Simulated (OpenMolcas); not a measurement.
**Tc⁵⁺ among point charges: CASSCF and CASPT2 levels and susceptibility**

How does a field of 5 point charges split the states of Tc⁵⁺, and what χT follows?

Method: state-averaged CASSCF and CASPT2, spin-orbit coupling by RASSI with atomic mean-field integrals. Code: OpenMolcas 26.06.

## 1. Starting point

| Item | Value |
| --- | --- |
| Species | Tc⁵⁺ (technetium, Z = 43, 38 electrons) |
| Basis | ANO-RCC-VDZP [6s5p3d1f], 43 functions |
| Scalar Hamiltonian | DKH2, point nucleus |
| Inactive shells | 1s 2s 2p 3s 3p 3d 4s 4p |
| Active space | 2 electrons in 5 orbitals (4d) |
| Some configurations of this space | 4d2 |
| Orbitals | optimised for each spin and parity, averaged over all roots |

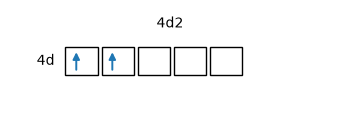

The shells outside the core, filled by Hund's rule for the drawing.

The ion sits among 5 point charges of -1 e arranged as a trigonal bipyramid (D3h), 1.88 Å from the ion, with the axial distance 1.748 Å.

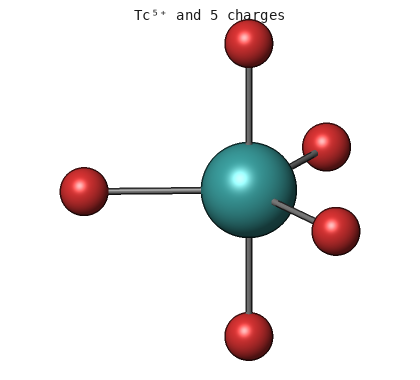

The ion and the point charges (red).

The work runs as a chain of OpenMolcas steps in one folder; each step below is one input file. Labels, J, g values, rates, χT and fits are worked out afterwards by a script from the matrices that RASSI stores.

## 2. Basis and integrals

Input file a.inp:

```
&GATEWAY
Coord
1

Tc 0.0 0.0 0.0
Basis=ANO-RCC-VDZP
Group=NoSym
NoMove
AngMom=0.0 0.0 0.0
AMFI
XField
5 Angstrom 0
1.880000 0.000000 0.000000 -1.000000
-0.940000 1.628128 0.000000 -1.000000
-0.940000 -1.628128 0.000000 -1.000000
0.000000 0.000000 1.748400 -1.000000
0.000000 0.000000 -1.748400 -1.000000
&SEWARD
```

Run with:

```bash
OMP_NUM_THREADS=1 MOLCAS_MEM=1689 MOLCAS_PROJECT=a pymolcas a.inp > a.log
```

Log:

```text
Basis set label: TC.ANO-RCC...6S5P3D1F.

      Electronic valence basis set:
      ------------------
      Associated Effective Charge  43.000000 au
      Associated Actual Charge     43.000000 au
      Nuclear Model: Point charge

      Shell  nPrim  nBasis  Cartesian Spherical Contaminant
         s      21       6        X
         p      18       5        X
         d      13       3                 X
         f       6       1                 X
                  Relativistic Douglas-Kroll-Hess integrals:
                    - DKH order of Hamiltonian: 2
                    - DKH order of Properties : 0
                  Atomic mean-field integrals
```

## 3. CASSCF: triplets, 10 roots

Input file a.inp:

```
&RASSCF
FileOrb=start.orb
Symmetry=1
Spin=3
nActEl=2 0 0
Inactive=18
Ras2=5
CIRoot=10 10 1
SDav=10
CIMx=300
Iter=120 100
PrWF=0.3
OrbListing=Nothing
MaxOrb=0
>>> COPY $Project.JobIph JOB001
```

start.orb holds the contracted functions of the basis, ordered by shell, or the orbitals of the step before.

Log, shortened:

```text
[...]
      Number of active orbitals                  5
[...]
      Spin quantum number                      1.0
[...]
      Active orbitals                            5
[...]
      Number of CSFs                            10
      Number of root(s) required                10
[...]
      Convergence after  7 iterations
[...]
      Natural orbitals and occupation numbers for root  1
      sym 1:   0.500000   0.500000  -0.000000   0.500000   0.500000
      Natural orbitals and occupation numbers for root  2
      sym 1:   0.500000   0.500000  -0.000000   0.500000   0.500000
      Natural orbitals and occupation numbers for root  3
      sym 1:   0.270060   0.729940   0.000000   0.729940   0.270060
::    RASSCF root number  1 Total energy:  -4284.34420944
::    RASSCF root number  2 Total energy:  -4284.34420426
::    RASSCF root number  3 Total energy:  -4284.34105635
[...]
::    RASSCF root number  7 Total energy:  -4284.31120591
::    RASSCF root number  8 Total energy:  -4284.28351903
::    RASSCF root number  9 Total energy:  -4284.25186417
::    RASSCF root number 10 Total energy:  -4284.25186417
```

## 4. Reference wave functions, singlets, 15 roots

Input file a.inp:

```
&RASSCF
FileOrb=start.orb
Symmetry=1
Spin=1
nActEl=2 0 0
Inactive=18
Ras2=5
CIRoot=15 15 1
SDav=15
CIMx=300
Iter=120 100
PrWF=0.3
OrbListing=Nothing
MaxOrb=0
>>> COPY $Project.JobIph JOB002
```

Log, shortened:

```text
[...]
      Number of active orbitals                  5
[...]
      Spin quantum number                      0.0
[...]
      Active orbitals                            5
[...]
      Number of CSFs                            15
      Number of root(s) required                15
[...]
      Convergence after  6 iterations
[...]
      Natural orbitals and occupation numbers for root  1
      sym 1:  -0.000000   0.485851   0.514149   0.514149   0.485851
      Natural orbitals and occupation numbers for root  2
      sym 1:   0.485851   0.514149  -0.000000   0.485851   0.514149
      Natural orbitals and occupation numbers for root  3
      sym 1:   0.079963   0.303114   0.656905   0.303114   0.656904
::    RASSCF root number  1 Total energy:  -4284.28571646
::    RASSCF root number  2 Total energy:  -4284.28571646
::    RASSCF root number  3 Total energy:  -4284.28254459
[...]
::    RASSCF root number 12 Total energy:  -4284.22148979
::    RASSCF root number 13 Total energy:  -4284.22148979
::    RASSCF root number 14 Total energy:  -4284.21412545
::    RASSCF root number 15 Total energy:  -4284.10600046
```

## 5. State interaction with spin-orbit coupling

Input file a.inp:

```
&RASSI
NrOfJobIphs=2 10 15
1 2 3 4 5 6 7 8 9 10
1 2 3 4 5 6 7 8 9 10 11 12 13 14 15
IphNames
JOB001
JOB002
EJob
SpinOrbit
DIPRint=1.0
SOCoupling=1000.0
Subsets=2
Property=9
'ANGMOM' 1 'ANGMOM' 2 'ANGMOM' 3 'MLTPL  1' 1 'MLTPL  1' 2 'MLTPL  1' 3
'AMFI' 1 'AMFI' 2 'AMFI' 3
SOProperty=3
'ANGMOM' 1 'ANGMOM' 2 'ANGMOM' 3
```

Log:

```text
SPIN-FREE ENERGIES:
  (Shifted by EMIN (a.u.) =      -4284.3442094417)

 SF State       Relative EMIN(au)   Rel lowest level(eV)    D:o, cm**(-1)      L_eff

     1             0.0000000000        0.0000000000              0.0000         3.0
     2             0.0000051846        0.0001410790              1.1379         3.0
     3             0.0031530954        0.0858000966            692.0244         3.0
     4             0.0107696650        0.2930575132           2363.6682         2.9
     5             0.0107696662        0.2930575468           2363.6685         2.9
     6             0.0330035240        0.8980716391           7243.4363         3.0
     7             0.0330035292        0.8980717805           7243.4374         3.0
    11             0.0584929810        1.5916750992          12837.7254         2.1
    12             0.0584929815        1.5916751117          12837.7255         2.1
     8             0.0606904094        1.6514701727          13320.0052         1.0
    13             0.0616648499        1.6779860471          13533.8702         2.3
    14             0.0719985896        1.9591814320          15801.8639         2.4
    15             0.0719985906        1.9591814583          15801.8641         2.4
    16             0.0798609172        2.1731262647          17527.4454         4.0
    17             0.0798609172        2.1731262647          17527.4454         4.0
    18             0.0856911746        2.3317756510          18807.0390         4.0
    19             0.0857639177        2.3337550897          18823.0042         4.0
     9             0.0923452694        2.5128427942          20267.4440         1.2
    10             0.0923452714        2.5128428485          20267.4444         1.2
    20             0.1096166532        2.9828210895          24058.0746         3.7
    21             0.1096166575        2.9828212072          24058.0755         3.7
    22             0.1227196519        3.3393718486          26933.8504         3.9
    23             0.1227196533        3.3393718848          26933.8507         3.9
    24             0.1300839873        3.5397656235          28550.1352         3.7
    25             0.2382089773        6.4819964898          52280.8275         0.7
     Dipole printing threshold changed to   1.00000000E+00

++ Dipole transition strengths (spin-free states):
   -----------------------------------------------
     for osc. strength at least  1.00000000E+00

  ( Max oscillator strength is only    3.0162840708144790E-005 )
--
Eigenvalues of complex Hamiltonian:
   -----------------------------------
  (Shifted by EMIN (a.u.) =      -4284.3442094417)

 SO State       Relative EMIN(au)   Rel lowest level(eV)    D:o, cm**(-1)     J-value

     1            -0.0089819235        0.0000000000              0.0000         1.4
     2            -0.0089819231        0.0000000089              0.0001         1.4
     3            -0.0044845288        0.1223803417            987.0640         2.1
     4            -0.0012588307        0.2101560596           1695.0229         2.3
     5            -0.0012588302        0.2101560743           1695.0231         2.3
     6            -0.0005896132        0.2283663965           1841.8992         1.6
     7            -0.0005845406        0.2285044269           1843.0125         1.6
     8             0.0074458773        0.4470232325           3605.4855         1.6
     9             0.0074458773        0.4470232325           3605.4855         1.6
    10             0.0081648279        0.4665868729           3763.2769         2.9
    11             0.0118061633        0.5656726577           4562.4577         2.6
    12             0.0118061636        0.5656726650           4562.4577         2.6
    13             0.0118853064        0.5678262518           4579.8276         3.3
    14             0.0118853068        0.5678262623           4579.8277         3.3
    15             0.0145691705        0.6408579128           5168.8677         3.8
    16             0.0292354117        1.0399466687           8387.7355         3.0
    17             0.0292354119        1.0399466737           8387.7356         3.0
    18             0.0345642422        1.1849515318           9557.2786         3.1
    19             0.0345642472        1.1849516684           9557.2797         3.1
    20             0.0382641111        1.2856300947          10369.3060         2.7
    21             0.0382647894        1.2856485534          10369.4549         2.7
    22             0.0550224131        1.7416467241          14047.3282         1.7
    23             0.0550224131        1.7416467240          14047.3282         1.7
    24             0.0556439258        1.7585589447          14183.7344         1.9
    25             0.0649190711        2.0109485076          16219.3935         1.5
    26             0.0649190715        2.0109485175          16219.3936         1.5
    27             0.0657336551        2.0331144653          16398.1740         1.9
    28             0.0704080212        2.1603104479          17424.0788         1.6
    29             0.0704080220        2.1603104688          17424.0790         1.6
    30             0.0802342782        2.4276965212          19580.6930         1.6
    31             0.0802342782        2.4276965213          19580.6930         1.6
    32             0.0862309453        2.5908741474          20896.8093         2.9
    33             0.0863028980        2.5928320788          20912.6011         2.9
    34             0.0897394782        2.6863461906          21666.8432         1.2
    35             0.0904591996        2.7059308072          21824.8038         1.5
    36             0.0930258503        2.7757729315          22388.1185         1.6
    37             0.0930258522        2.7757729839          22388.1190         1.6
    38             0.0969101600        2.8814703837          23240.6260         1.5
    39             0.0969101599        2.8814703818          23240.6260         1.5
    40             0.1104236158        3.2491902491          26206.4867         3.1
    41             0.1104236202        3.2491903671          26206.4877         3.1
Weights of the five most important spin-orbit-free states for each spin-orbit state.

 SO State  Total energy (au)           Spin-free states, spin, and weights
 -------------------------------------------------------------------------------------------------------
    1        -0.008982       1 1.0  0.4886    2 1.0  0.4883    6 1.0  0.0142   15 0.0  0.0074    4 1.0  0.0005
    2        -0.008982       1 1.0  0.4886    2 1.0  0.4883    7 1.0  0.0142   14 0.0  0.0074    4 1.0  0.0005
    3        -0.004485       3 1.0  0.6320    4 1.0  0.1769    5 1.0  0.1769   13 0.0  0.0134   24 0.0  0.0002
    4        -0.001259       3 1.0  0.6816    4 1.0  0.2925   12 0.0  0.0096    6 1.0  0.0079    7 1.0  0.0079
    5        -0.001259       3 1.0  0.6816    5 1.0  0.2925   11 0.0  0.0096    6 1.0  0.0079    7 1.0  0.0079
    6        -0.000590       1 1.0  0.9863    7 1.0  0.0065    6 1.0  0.0065   19 0.0  0.0006    3 1.0  0.0000
    7        -0.000585       2 1.0  0.9863    7 1.0  0.0065    6 1.0  0.0065   18 0.0  0.0006    3 1.0  0.0000
    8         0.007446       2 1.0  0.4976    1 1.0  0.4973   17 0.0  0.0026   16 0.0  0.0026   15 0.0  0.0000
    9         0.007446       2 1.0  0.4976    1 1.0  0.4973   16 0.0  0.0026   17 0.0  0.0026   15 0.0  0.0000
   10         0.008165       4 1.0  0.5000    5 1.0  0.5000   10 1.0  0.0000    9 1.0  0.0000    1 1.0  0.0000
   11         0.011806       5 1.0  0.4674    4 1.0  0.4674    7 1.0  0.0599    2 1.0  0.0020    1 1.0  0.0020
   12         0.011806       4 1.0  0.4674    5 1.0  0.4674    6 1.0  0.0599    2 1.0  0.0020    1 1.0  0.0020
```

Time for these steps: 4.6 s (1 thread of Arm Neoverse V2, shared host).

States without spin-orbit coupling:

```
state  degeneracy  E (cm-1)  free-ion L (%)
  3A1           1         0         F (100)
  3A2           1         1         F (100)
  3A2           1       692          F (99)
   3E           2      2364          F (94)
   3E           2      7243         F (100)
   1E           2     12838          D (95)
  3A2           1     13320          P (99)
  1A1           1     13534          D (86)
   1E           2     15802          D (84)
   1E           2     17527         G (100)
  1A1           1     18807         G (100)
  1A2           1     18823         G (100)
   3E           2     20267          P (94)
   1E           2     24058          G (84)
   1E           2     26934          G (95)
  1A1           1     28550          G (82)
  1A1           1     52281          S (93)
```

With spin-orbit coupling:

```csv
E (cm-1),Degeneracy,Label,2S+1,g
0.0,2,E,3,0.00 0.00 2.04
987.1,1,A1,3,
1695,2,E,3,0.00 0.00 3.33
1842,1,A2,3,
1843,1,A1,3,
3605,2,E,3,0.00 0.00 9.99
3763,1,A2,3,
4562,2,E,3,0.00 0.00 5.86
4580,2,E,3,0.00 0.00 2.43
5169,1,A1,3,
8388,2,E,3,0.00 0.00 0.26
9557,2,E,3,0.00 0.00 4.10
10369,1,A1,3,
10369,1,A2,3,
14047,2,E,1,0.00 0.00 2.89
14184,1,A1,3,
16219,2,E,3,0.00 0.00 3.05
16398,1,A1,1,
17424,2,E,1,0.00 0.00 4.15
19581,2,E,1,0.00 0.00 8.00
20897,1,A1,1,
20913,1,A2,1,
21667,1,A2,3,
21825,1,A1,3,
```

Labels of spin-orbit levels are those of the rotation subgroup (D3 for D3h). Principal g values are given for doublets only; a zero marks a field direction without first-order Zeeman splitting.

Powder χT (cm³ K/mol): 0.13 at 2 K, 0.13 at 5 K, 0.13 at 10 K, 0.14 at 20 K, 0.15 at 50 K, 0.17 at 100 K, 0.18 at 150 K, 0.20 at 200 K, 0.22 at 250 K, 0.24 at 300 K.

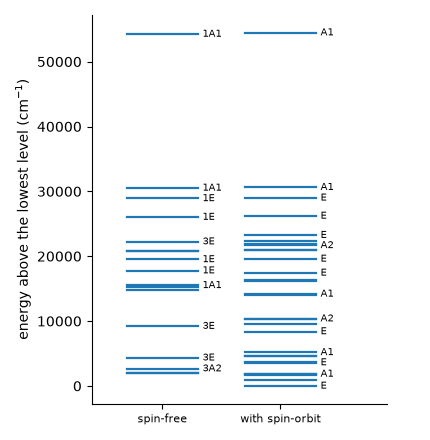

The states in the field without (left) and with (right) spin-orbit coupling.

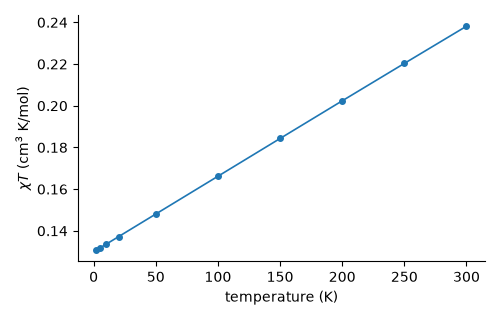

χT against temperature.

Orbitals of the lowest block (energies include the constant potential of the surroundings):

```csv
shell,space,energy (hartree),mean occupation,⟨r²⟩ (bohr²)
1s,inactive,-778.3746,2.000,0.00155
2s,inactive,-114.8271,2.000,0.0262
2p,inactive,-102.6946,6.000,0.0207
3s,inactive,-22.0639,2.000,0.195
3p,inactive,-17.9628,6.000,0.199
3d,inactive,-11.3029,10.000,0.189
4s,inactive,-4.1594,2.000,1.25
4p,inactive,-2.8746,6.000,1.45
4d,RAS2,,2.000,2.33
```

## 6. CASPT2: IPEA 0.25, imaginary shift 0.1 (closed shells correlated: 4s 4p)

Input file a.inp:

```
>>> COPY JOB001 $Project.JobIph
&CASPT2
Multistate=10 1 2 3 4 5 6 7 8 9 10
NoMult
Frozen=14
IPEA=0.25
Imaginary=0.1
MaxIter=60
WThr=0.0 0.3 0.05
PrWF=0.5
NoMix
>>> COPY JOB002 $Project.JobIph
&CASPT2
Multistate=15 1 2 3 4 5 6 7 8 9 10 11 12 13 14 15
NoMult
Frozen=14
IPEA=0.25
Imaginary=0.1
MaxIter=60
WThr=0.0 0.3 0.05
PrWF=0.5
NoMix
```

Log, shortened:

```text
[...]
      Active orbitals                            5
[...]
      E2 (Variational):          -0.1698615620
      Total energy:           -4284.5140710037
[...]
::    CASPT2 Root  1     Total energy:  -4284.51407100
::    CASPT2 Root  2     Total energy:  -4284.51406493
[...]
::    CASPT2 Root 12     Total energy:  -4284.39706737
::    CASPT2 Root 13     Total energy:  -4284.39706739
::    CASPT2 Root 14     Total energy:  -4284.39211820
::    CASPT2 Root 15     Total energy:  -4284.30025458
```

Time for this run: 2 s (1 thread of Arm Neoverse V2, shared host).

SS-CASPT2: lowest energy less the reference's lowest, -0.1699 hartree; reference weights 0.959 to 0.967.

States without spin-orbit coupling:

```
state  degeneracy  E (cm-1)  free-ion L (%)
  3A1           1         0         F (100)
  3A2           1         1         F (100)
  3A2           1       801          F (99)
   3E           2      2142          F (94)
   3E           2      7705         F (100)
   1E           2     10727          D (95)
  3A2           1     11379          P (99)
  1A1           1     11504          D (86)
   1E           2     13977          D (84)
   1E           2     16412         G (100)
  1A1           1     17129         G (100)
  1A2           1     17142         G (100)
   3E           2     18432          P (94)
   1E           2     22481          G (84)
   1E           2     25679          G (95)
  1A1           1     26766          G (82)
  1A1           1     46927          S (93)
```

With spin-orbit coupling:

```json
{"E (cm-1)": "0", "Degeneracy": "2", "Label": "E", "2S+1": "3", "g": "0.00 0.00 2.04"}
{"E (cm-1)": "950", "Degeneracy": "1", "Label": "A1", "2S+1": "3", "g": ""}
{"E (cm-1)": "1690", "Degeneracy": "2", "Label": "E", "2S+1": "3", "g": "0.00 0.00 3.22"}
{"E (cm-1)": "1860", "Degeneracy": "1", "Label": "A2", "2S+1": "3", "g": ""}
{"E (cm-1)": "1860", "Degeneracy": "1", "Label": "A1", "2S+1": "3", "g": ""}
{"E (cm-1)": "3550", "Degeneracy": "1", "Label": "A2", "2S+1": "3", "g": ""}
{"E (cm-1)": "3610", "Degeneracy": "2", "Label": "E", "2S+1": "3", "g": "0.00 0.00 9.99"}
{"E (cm-1)": "4390", "Degeneracy": "2", "Label": "E", "2S+1": "3", "g": "0.00 0.00 5.89"}
{"E (cm-1)": "4500", "Degeneracy": "2", "Label": "E", "2S+1": "3", "g": "0.00 0.00 2.60"}
{"E (cm-1)": "5070", "Degeneracy": "1", "Label": "A1", "2S+1": "3", "g": ""}
{"E (cm-1)": "8740", "Degeneracy": "2", "Label": "E", "2S+1": "3", "g": "0.00 0.00 0.27"}
{"E (cm-1)": "9970", "Degeneracy": "2", "Label": "E", "2S+1": "3", "g": "0.00 0.00 4.07"}
{"E (cm-1)": "10810", "Degeneracy": "1", "Label": "A1", "2S+1": "3", "g": ""}
{"E (cm-1)": "10810", "Degeneracy": "1", "Label": "A2", "2S+1": "3", "g": ""}
{"E (cm-1)": "12100", "Degeneracy": "2", "Label": "E", "2S+1": "1", "g": "0.00 0.00 2.80"}
{"E (cm-1)": "12230", "Degeneracy": "1", "Label": "A1", "2S+1": "3", "g": ""}
{"E (cm-1)": "14250", "Degeneracy": "2", "Label": "E", "2S+1": "3", "g": "0.00 0.00 3.08"}
{"E (cm-1)": "14440", "Degeneracy": "1", "Label": "A1", "2S+1": "1", "g": ""}
{"E (cm-1)": "15630", "Degeneracy": "2", "Label": "E", "2S+1": "1", "g": "0.00 0.00 4.15"}
{"E (cm-1)": "18480", "Degeneracy": "2", "Label": "E", "2S+1": "1", "g": "0.00 0.00 8.00"}
{"E (cm-1)": "19260", "Degeneracy": "1", "Label": "A1", "2S+1": "1", "g": ""}
{"E (cm-1)": "19270", "Degeneracy": "1", "Label": "A2", "2S+1": "1", "g": ""}
{"E (cm-1)": "19840", "Degeneracy": "1", "Label": "A2", "2S+1": "3", "g": ""}
{"E (cm-1)": "19970", "Degeneracy": "1", "Label": "A1", "2S+1": "3", "g": ""}
```

Powder χT (cm³ K/mol): 0.13 at 2 K, 0.13 at 5 K, 0.13 at 10 K, 0.14 at 20 K, 0.15 at 50 K, 0.17 at 100 K, 0.18 at 150 K, 0.20 at 200 K, 0.22 at 250 K, 0.24 at 300 K.

## 7. The methods side by side

A. CASSCF
B. SS-CASPT2, IPEA 0.25, imaginary shift 0.1 (closed shells correlated: 4s 4p)

```
method  ground state  first state of that spin (cm-1)  first gap with spin-orbit (cm-1)  χT at 300 K
     A           3A1                        3A2 1.138                             987.1         0.24
     B           3A1                        3A2 1.332                             948.0         0.24
```

## 8. Summary of results

```
                                            quantity                                                                        value
                                              method  SS-CASPT2, IPEA 0.25, imaginary shift 0.1 (closed shells correlated: 4s 4p)
                              spin-free ground state                                              3A1, 1-fold in its orbital part
first state of the same spin within the active space                                                             3A2 at 1.33 cm⁻¹
                                        lowest level                                               2-fold E, g = 0.00, 0.00, 2.04
                                          next level                                                                   948.0 cm⁻¹
                                         χT at 300 K                                                               0.24 cm³ K/mol
                           effective moment at 300 K                                                                      1.38 μB
```

Cost by method:

```csv
method,time of its own steps,time with the reference
A. CASSCF,4.6 s,4.6 s
"B. SS-CASPT2, IPEA 0.25, imaginary shift 0.1, +4s 4p",2 s,6.6 s
```

Times are of one thread on a shared host.

What this shows: The spin-free ground state (3A1) comes to 100 % from free-ion F terms and keeps the highest spin of the shell. χT at 300 K is 0.24, against 1.00 cm³ K/mol for the spin alone, so spin-orbit coupling lowers it. CASPT2 does not keep the components of a term degenerate, and the means are used. The field of point charges can differ much from that of real complexes. Point charges carry no covalency, so the field is a model and not that of real ligands.
